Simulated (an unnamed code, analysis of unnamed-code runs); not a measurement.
# V_O (site 2) in monolayer VBiO4: energy, spin and levels, part 2 of 3

Question: what does V_O (site 2) cost in monolayer VBiO4, which spin state does it take, and where do its states lie against the vacuum level? Model: a cell of 48 host atoms with 1 O taken out, with vacuum above and below.

unnamed code; plane-wave PAW DFT, PBE; supercells relaxed in a periodic cell with vacuum, the primitive cell and the final single points with the Coulomb interaction cut along the normal.

So far. Step 4 (Band edges against the vacuum level): The band edges were searched for over the zone, on the density of this mesh. The valence top lies 7.42 eV and the conduction bottom 4.82 eV below the vacuum level: a gap of 2.60 eV.

## Step 5: Relaxing the neutral defect

Level of this step: plane-wave PAW DFT, PBE, fully periodic cell with vacuum; relaxation of a defect in a monolayer at fixed charge, a uniform background where charged (unnamed code).

Atoms start from random displacements, so no symmetry is imposed. The relaxation runs in a plain periodic cell, 19 Å high against 36 Å with the cut-off, with 14 Å between the perfect sheet and its image; that is cheaper, but a defect with a dipole feels the field of its images there. Several total moments are run in turn (0 without spin polarisation, the others held), because an open shell can settle in more than one spin state.

Contents of q0_M2.relax_smeared/input.yaml:

```yaml
crystal:
  lattice:
    - [9.88788373, 0.13037701, 0.0]
    - [0.06488281, 10.77862394, 0.0]
    - [0.0, 0.0, 19.0]
  atoms:
    - { symbol: V, position: [0.0, 0.0, 0.42553743] }
    - { symbol: V, position: [0.5, 0.25, 0.57446257] }
    - { symbol: Bi, position: [0.25, 0.0, 0.56741638] }
    - { symbol: Bi, position: [0.25, 0.25, 0.43258362] }
    - { symbol: O, position: [0.36949813, 0.41957067, 0.47424918] }
    - { symbol: O, position: [0.13050187, 0.08042933, 0.47424918] }
    - { symbol: O, position: [0.42421623, 0.35784931, 0.62410287] }
    - { symbol: O, position: [0.07578377, 0.14215069, 0.62410287] }
    - { symbol: O, position: [0.13050187, 0.33042933, 0.52575082] }
    - { symbol: O, position: [0.36949813, 0.16957067, 0.52575082] }
    - { symbol: O, position: [0.07578377, 0.39215069, 0.37589713] }
    - { symbol: O, position: [0.42421623, 0.10784931, 0.37589713] }
    - { symbol: V, position: [0.0, 0.5, 0.42553743] }
    - { symbol: V, position: [0.5, 0.75, 0.57446257] }
    - { symbol: Bi, position: [0.25, 0.5, 0.56741638] }
    - { symbol: Bi, position: [0.25, 0.75, 0.43258362] }
    - { symbol: O, position: [0.36949813, 0.91957067, 0.47424918] }
    - { symbol: O, position: [0.13050187, 0.58042933, 0.47424918] }
    - { symbol: O, position: [0.42421623, 0.85784931, 0.62410287] }
    - { symbol: O, position: [0.07578377, 0.64215069, 0.62410287] }
    - { symbol: O, position: [0.13050187, 0.83042933, 0.52575082] }
    - { symbol: O, position: [0.36949813, 0.66957067, 0.52575082] }
    - { symbol: O, position: [0.07578377, 0.89215069, 0.37589713] }
    - { symbol: O, position: [0.42421623, 0.60784931, 0.37589713] }
    - { symbol: V, position: [0.5, 0.0, 0.42553743] }
    - { symbol: V, position: [1.0, 0.25, 0.57446257] }
    - { symbol: Bi, position: [0.75, 0.0, 0.56741638] }
    - { symbol: Bi, position: [0.75, 0.25, 0.43258362] }
    - { symbol: O, position: [0.86949813, 0.41957067, 0.47424918] }
    - { symbol: O, position: [0.63050187, 0.08042933, 0.47424918] }
    - { symbol: O, position: [0.92421623, 0.35784931, 0.62410287] }
    - { symbol: O, position: [0.57578377, 0.14215069, 0.62410287] }
    - { symbol: O, position: [0.63050187, 0.33042933, 0.52575082] }
    - { symbol: O, position: [0.86949813, 0.16957067, 0.52575082] }
    - { symbol: O, position: [0.92421623, 0.10784931, 0.37589713] }
    - { symbol: V, position: [0.5, 0.5, 0.42553743] }
    - { symbol: V, position: [1.0, 0.75, 0.57446257] }
    - { symbol: Bi, position: [0.75, 0.5, 0.56741638] }
    - { symbol: Bi, position: [0.75, 0.75, 0.43258362] }
    - { symbol: O, position: [0.86949813, 0.91957067, 0.47424918] }
    - { symbol: O, position: [0.63050187, 0.58042933, 0.47424918] }
    - { symbol: O, position: [0.92421623, 0.85784931, 0.62410287] }
    - { symbol: O, position: [0.57578377, 0.64215069, 0.62410287] }
    - { symbol: O, position: [0.63050187, 0.83042933, 0.52575082] }
    - { symbol: O, position: [0.86949813, 0.66957067, 0.52575082] }
    - { symbol: O, position: [0.57578377, 0.89215069, 0.37589713] }
    - { symbol: O, position: [0.92421623, 0.60784931, 0.37589713] }
basis:
  ecutwfc: 420
  xc_grid: 2
hamiltonian:
  xc: pbe
kpoints:
  mp_grid: { grid: [1, 1, 1] }
magnetization:
  spin_polarized: true
  initial_magnetization: 2
  spin_locking: { lock_magnetization: hard }
scf:
  occupations: { method: fermi_dirac, width: 0.01 }
  max_iter: 100
output:
  forces: true
relax:
  f_tol: 0.03
  max_steps: 80
  random_displacement: { amplitude: 0.05, seed: 1355 }
```

The run is started by

```console
$ dft run input.yaml --threads 4 --pin off --max-ram 9420MiB --backend cpu --events-out ev --progress --plain --runs-dir out
```

Numbers of over 12 decimals in the logs are rounded to 6 here.

The program printed:

```text
[...]
Crystal: 47 atoms, lattice volume = 2024.817 Å³
Basis set: ecut = 420 eV, 39563 PW (Γ), exchange–correlation on 144×150×256 points (8 copies of the dense FFT grid, shifted against one another)
Bands: 253, of which v1, the nominal top of the filled ones, is band 205 counted from 1 (204 counted from 0)
Symmetry: 1 space group operations
k-points: 1
[...]
Starting moments: Σ|m| = 2 μB on 47 of 47 sites
[...]
SCF iter   1: F=—  HF=-139960.599208 eV  |F-HF|=—  |Δ(HF+E_count)|=         —  Δρ=4.11e-2 (↑3.91e-2 ↓4.11e-2)  dr2=1.40e2  dr2_m=1.99e-1  M=2.000 μB ∫|m|=2.037 μB  β_m=0.30  ethr=3.10e-3  ⟨swp⟩=8.0  Hψ=2092  notcnv=0  defer=42
[...]
spin=Collinear: Resta preconditioning applied to the charge; magnetization (m = ρ↑ − ρ↓) channel mixes plain (no charge-response kernel on spin).
SCF iter   2: F=—  HF=-140032.257399 eV  |F-HF|=—  |Δ(HF+E_count)|=    7.17e1  Δρ=1.61e-2 (↑1.52e-2 ↓1.61e-2)  dr2=2.51e1  dr2_m=2.24e-1  M=2.000 μB ∫|m|=2.040 μB  β_m=0.39  ethr=3.10e-3  ⟨swp⟩=3.0  Hψ=1000  notcnv=0  defer=84
[...]
SCF iter  14: F=-140071.264170 eV  HF=-140071.264176 eV  |F-HF|=6.30e-6  |Δ(HF+E_count)|=   1.85e-6  Δρ=1.24e-5 (↑1.24e-5 ↓7.47e-6)  dr2=7.27e-6  dr2_m=5.55e-7  M=2.000 μB ∫|m|=2.313 μB  ethr=7.47e-10  ⟨swp⟩=1.5  Hψ=1431  notcnv=0
SCF 1 converged in 14 iterations: F = -140071.264170 eV  dr2 = 7.27e-6
[...]
relax step   1: F+E_penalty+E_count = -140071.26417019 eV  Δ(F+E_penalty+E_count) = +0.000e0 eV  max|allowed force component| = 2.561e0 eV/Å  Δτ_max = 0.0000 Å  (14 SCF iters, dr2 threshold 2.25e-5 eV, accepted)
[...]
relax step   2: F+E_penalty+E_count = -140072.09997658 eV  Δ(F+E_penalty+E_count) = -8.358e-1 eV  max|allowed force component| = 9.003e-1 eV/Å  Δτ_max = 0.1932 Å  (9 SCF iters, dr2 threshold 1.00e-4 eV, accepted)
relax step   3: F+E_penalty+E_count = -140072.37304475 eV  Δ(F+E_penalty+E_count) = -2.731e-1 eV  max|allowed force component| = 6.159e-1 eV/Å  Δτ_max = 0.0838 Å  (8 SCF iters, dr2 threshold 5.07e-5 eV, accepted)
relax step   4: F+E_penalty+E_count = -140072.48324763 eV  Δ(F+E_penalty+E_count) = -1.102e-1 eV  max|allowed force component| = 3.440e-1 eV/Å  Δτ_max = 0.1270 Å  (7 SCF iters, dr2 threshold 4.69e-5 eV, accepted)
relax step   5: F+E_penalty+E_count = -140072.66383054 eV  Δ(F+E_penalty+E_count) = -1.806e-1 eV  max|allowed force component| = 5.039e-1 eV/Å  Δτ_max = 0.1947 Å  (9 SCF iters, dr2 threshold 3.69e-5 eV, accepted)
relax step   6: F+E_penalty+E_count = -140072.70463111 eV  Δ(F+E_penalty+E_count) = -4.080e-2 eV  max|allowed force component| = 1.324e0 eV/Å  Δτ_max = 0.1950 Å  (10 SCF iters, dr2 threshold 7.92e-5 eV, accepted)
relax step   7: F+E_penalty+E_count = -140072.86078943 eV  Δ(F+E_penalty+E_count) = -1.562e-1 eV  max|allowed force component| = 2.787e-1 eV/Å  Δτ_max = 0.0574 Å  (8 SCF iters, dr2 threshold 1.00e-4 eV, accepted)
relax step   8: F+E_penalty+E_count = -140072.83227867 eV  Δ(F+E_penalty+E_count) = +2.851e-2 eV  max|allowed force component| = 4.678e-1 eV/Å  Δτ_max = 0.2000 Å  (12 SCF iters, dr2 threshold 4.85e-6 eV, rejected (line search))
relax step   9: F+E_penalty+E_count = -140072.90584502 eV  Δ(F+E_penalty+E_count) = -4.506e-2 eV  max|allowed force component| = 2.143e-1 eV/Å  Δτ_max = 0.0834 Å  (14 SCF iters, accepted)
relax step  10: F+E_penalty+E_count = -140072.87097376 eV  Δ(F+E_penalty+E_count) = +3.487e-2 eV  max|allowed force component| = 4.287e-1 eV/Å  Δτ_max = 0.1000 Å  (10 SCF iters, dr2 threshold 2.87e-6 eV, rejected (line search))
relax step  11: F+E_penalty+E_count = -140072.91604714 eV  Δ(F+E_penalty+E_count) = -1.020e-2 eV  max|allowed force component| = 1.230e-1 eV/Å  Δτ_max = 0.0486 Å  (12 SCF iters, accepted)
relax step  12: F+E_penalty+E_count = -140072.91971153 eV  Δ(F+E_penalty+E_count) = -3.664e-3 eV  max|allowed force component| = 9.101e-2 eV/Å  Δτ_max = 0.0262 Å  (9 SCF iters, dr2 threshold 4.99e-6 eV, accepted)
relax step  13: F+E_penalty+E_count = -140072.92032424 eV  Δ(F+E_penalty+E_count) = -6.127e-4 eV  max|allowed force component| = 7.509e-2 eV/Å  Δτ_max = 0.0383 Å  (9 SCF iters, dr2 threshold 2.73e-6 eV, accepted)
relax step  14: F+E_penalty+E_count = -140072.92352382 eV  Δ(F+E_penalty+E_count) = -3.200e-3 eV  max|allowed force component| = 3.966e-2 eV/Å  Δτ_max = 0.0177 Å  (8 SCF iters, dr2 threshold 3.08e-6 eV, accepted)
relax step  15: F+E_penalty+E_count = -140072.92237896 eV  Δ(F+E_penalty+E_count) = +1.145e-3 eV  max|allowed force component| = 1.048e-1 eV/Å  Δτ_max = 0.0335 Å  (10 SCF iters, rejected (line search))
relax step  16: F+E_penalty+E_count = -140072.92672786 eV  Δ(F+E_penalty+E_count) = -3.204e-3 eV  max|allowed force component| = 3.662e-2 eV/Å  Δτ_max = 0.0163 Å  (11 SCF iters, accepted)
relax step  17: F+E_penalty+E_count = -140072.87105011 eV  Δ(F+E_penalty+E_count) = +5.568e-2 eV  max|allowed force component| = 3.701e-1 eV/Å  Δτ_max = 0.0699 Å  (11 SCF iters, rejected (line search))
relax step  18: F+E_penalty+E_count = -140072.92790019 eV  Δ(F+E_penalty+E_count) = -1.172e-3 eV  max|allowed force component| = 3.650e-2 eV/Å  Δτ_max = 0.0087 Å  (12 SCF iters, accepted)
relax step  19: F+E_penalty+E_count = -140072.92461416 eV  Δ(F+E_penalty+E_count) = +3.286e-3 eV  max|allowed force component| = 1.087e-1 eV/Å  Δτ_max = 0.0399 Å  (9 SCF iters, dr2 threshold 1.14e-6 eV, rejected (line search))
relax step  20: F+E_penalty+E_count = -140072.92838128 eV  Δ(F+E_penalty+E_count) = -4.811e-4 eV  max|allowed force component| = 6.253e-2 eV/Å  Δτ_max = 0.0200 Å  (10 SCF iters, accepted)
relax step  21: F+E_penalty+E_count = -140072.92967986 eV  Δ(F+E_penalty+E_count) = -1.299e-3 eV  max|allowed force component| = 3.508e-2 eV/Å  Δτ_max = 0.0097 Å  (8 SCF iters, dr2 threshold 3.89e-6 eV, accepted)
[...]
relax step  22: F+E_penalty+E_count = -140072.92993932 eV  Δ(F+E_penalty+E_count) = -2.595e-4 eV  max|allowed force component| = 1.425e-2 eV/Å  Δτ_max = 0.0056 Å  (9 SCF iters, accepted)
[...]
the band table was solved once a step of the walk had ended and its energy, with any forces and stress, was formed, with the checks that follow a solve (2290 applications of the Hamiltonian). They found nothing against the state; [...]
SCF converged after 9 iterations
Stability checked in part: among states of this total moment the steps that led to this state did not find it unstable. No probe was made; neither looks for a lower state of another moment (fixed_total_moment; see scf.lower_state_search)
Magnetization: 2.0000 μB (206.0000 up, 204.0000 down)
Absolute magnetization: 2.4644 μB (∫|ρ↑−ρ↓|, with the PAW one-centre terms)
[...]
Per-site moments (μB) at R_I (Å): [(0.275362, 0.704255), (0.017272, 0.683689), (0.00238169, 0.939189), [... 44 left out ...]
Free energy (F): -140072.929939 eV
[...]
Internal energy: -140072.928863 eV  (E = F + TS)
E sigma→0 (E₀):  -140072.929401 eV
Entropy (-TS):   -0.001076 eV (-0.023 meV/atom)
Fermi energy:    0.038991 (↑ 0.039068, ↓ -1.209344) eV
[...]
--- Forces (eV/Å), atoms counted from 1 ---
  atom   1  V     -0.00039301    -0.00506628     0.00376363
  atom   2  V      0.01424674    -0.00378178    -0.00720230
  [... 1 atom left out ...]
  atom   4  Bi    -0.00688799     0.00301316    -0.00686999
  atom   5  O      0.00276433     0.00300556     0.00262828
  [... 6 atoms left out ...]
  atom  12  O     -0.00344728     0.00524942    -0.00155012
  [... 11 atoms left out ...]
  atom  24  O     -0.00713307     0.00538806    -0.00408025
  [... 3 atoms left out ...]
  atom  28  Bi     0.00445936     0.00341522     0.00136423
  atom  29  O      0.00475397    -0.00126315    -0.00124095
  atom  30  O      0.00771803     0.00455409     0.00734053
  [... 2 atoms left out ...]
  atom  33  O     -0.00299234    -0.01025578     0.00405067
  [... 2 atoms left out ...]
  atom  36  V      0.00452487    -0.00675316     0.00374616
  [... 4 atoms left out ...]
  atom  41  O     -0.00016867     0.00147755    -0.00227823
  [... 6 atoms left out ...]
  max |Σ_I F_I| component: 4.80e-6 eV/Å
--- Band table (eV) ---
[...]
--- Relaxed structure (22 steps of the walk, 17 accepted, 0 SCFs on fresh bases) ---
  F+E_penalty+E_count = -140072.92993932 eV   max|allowed force component| = 1.425e-2 eV/Å
  atoms:
    - { symbol: V, position: [-0.005011, 0.008217, 0.428171] }
    - { symbol: V, position: [0.497273, 0.249813, 0.576354] }
    [... 1 atom left out ...]
    - { symbol: Bi, position: [0.258130, 0.254069, 0.430000] }
    - { symbol: O, position: [0.368961, 0.419502, 0.476161] }
    [... 6 atoms left out ...]
    - { symbol: O, position: [0.436249, 0.115980, 0.374320] }
    [... 11 atoms left out ...]
    - { symbol: O, position: [0.412744, 0.611113, 0.368703] }
    [... 3 atoms left out ...]
    - { symbol: Bi, position: [0.753154, 0.242358, 0.435768] }
    - { symbol: O, position: [0.879939, 0.413568, 0.475765] }
    - { symbol: O, position: [0.635162, 0.076824, 0.474958] }
    [... 2 atoms left out ...]
    - { symbol: O, position: [0.632074, 0.329137, 0.531586] }
    [... 2 atoms left out ...]
    - { symbol: V, position: [0.471154, 0.550851, 0.441776] }
    [... 4 atoms left out ...]
    - { symbol: O, position: [0.648668, 0.568121, 0.463369] }
    [... 6 atoms left out ...]
```

Run time: 9.7 min. Hardware: 4 threads of Arm Neoverse V2, shared host; peak memory 3 GiB; 38 min of CPU time.

In the next tables energies count from the displaced start, and moves from the positions in the input.

The steps of the relaxation:

```
step  energy less that of the first step (eV)  largest force component (eV/Å)
   1                                   0.0000                          2.5611
   2                                  -0.8358                          0.9003
   3                                  -1.1089                          0.6159
   4                                  -1.2191                          0.3440
   5                                  -1.3997                          0.5039
   6                                  -1.4405                          1.3242
   7                                  -1.5966                          0.2787
   8                                  -1.5681                          0.4678
   9                                  -1.6417                          0.2143
  10                                  -1.6068                          0.4287
  11                                  -1.6519                          0.1230
  12                                  -1.6555                          0.0910
  13                                  -1.6562                          0.0751
  14                                  -1.6594                          0.0397
  15                                  -1.6582                          0.1048
  16                                  -1.6626                          0.0366
  17                                  -1.6069                          0.3701
  18                                  -1.6637                          0.0365
  19                                  -1.6604                          0.1087
  20                                  -1.6642                          0.0625
  21                                  -1.6655                          0.0351
  22                                  -1.6658                          0.0142
```

Relaxation steps 8, 10, 15, 17, 19 were tried and not accepted.

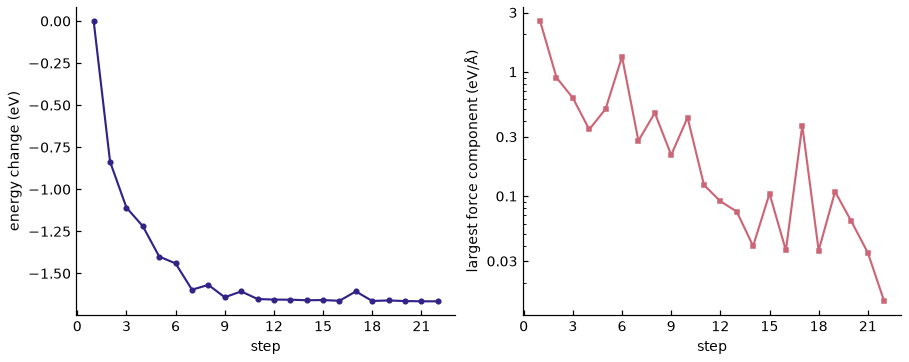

Energy and largest force along the relaxation.

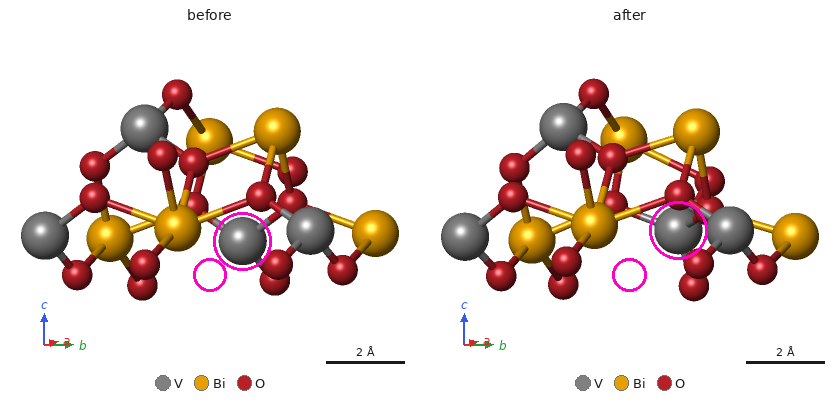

Before and after: the atoms that start within 5 Å of the centre. V36, which moves most, is ringed if it is among them. A ring with no atom in it marks the empty centre.

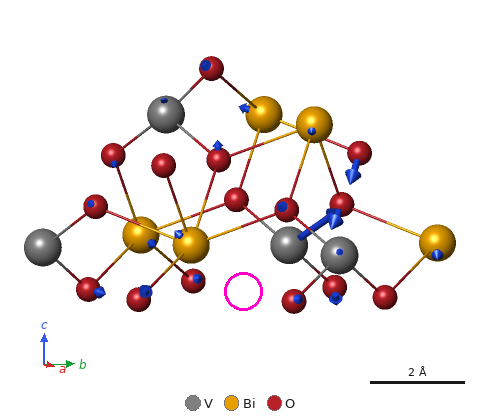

Displacements in the relaxation from the typed sites near the centre, exaggerated, the mean shift taken out; the longest in the cell stands for 0.69 Å. A ring marks the centre wherever it is empty.

The atoms that moved most (Å, from the sites as typed, ahead of the random displacement, the mean shift of all atoms taken out):

```
atom      dx      dy      dz  length
 V36  -0.283   0.547   0.313   0.691
 O22   0.188  -0.124  -0.266   0.348
 O41   0.178  -0.127  -0.203   0.298
Bi16  -0.221   0.159  -0.101   0.290
 O35  -0.146   0.119   0.093   0.210
 O19  -0.081  -0.171  -0.077   0.204
 O24  -0.114   0.037  -0.133   0.179
 O12   0.118   0.092  -0.026   0.152
```

The atoms nearest to the centre after the run:

```
atom  distance (Å)
 V36         2.344
Bi28         2.621
 O41         2.633
  O5         2.806
 O24         2.836
 O33         3.083
 O12         3.305
 O29         3.567
```

All neutral relaxations:

```
moment (μB)  filling    outcome  structures computed  largest displacement from the input (Å)  added thickness (Å)     time
          0    fixed  converged                   13                                     1.41                 0.51  2.1 min
          2  smeared  converged                   22                                     0.69                 0.19  9.7 min
```

With the common shift of the atoms taken out, the largest displacement is 0.69 Å, and the sheet with its defect is 0.19 Å thicker than the perfect one.

[end of part 2 of 3]

[Logs are printed without paths, hosts, clocks, repeated set-up lines and the standing remarks that a program may print on its own settings, such as how far it seeks lower states.]

[Hosts, paths, dates, database ids (printed as entryN), source tags and the programs' standing remarks are cut or masked in the printed files.]

[Maps of the electrostatic potential energy from the unnamed code leave out the sawtooth potential of an applied field or a dipole correction, so their vacuum need not be flat.]
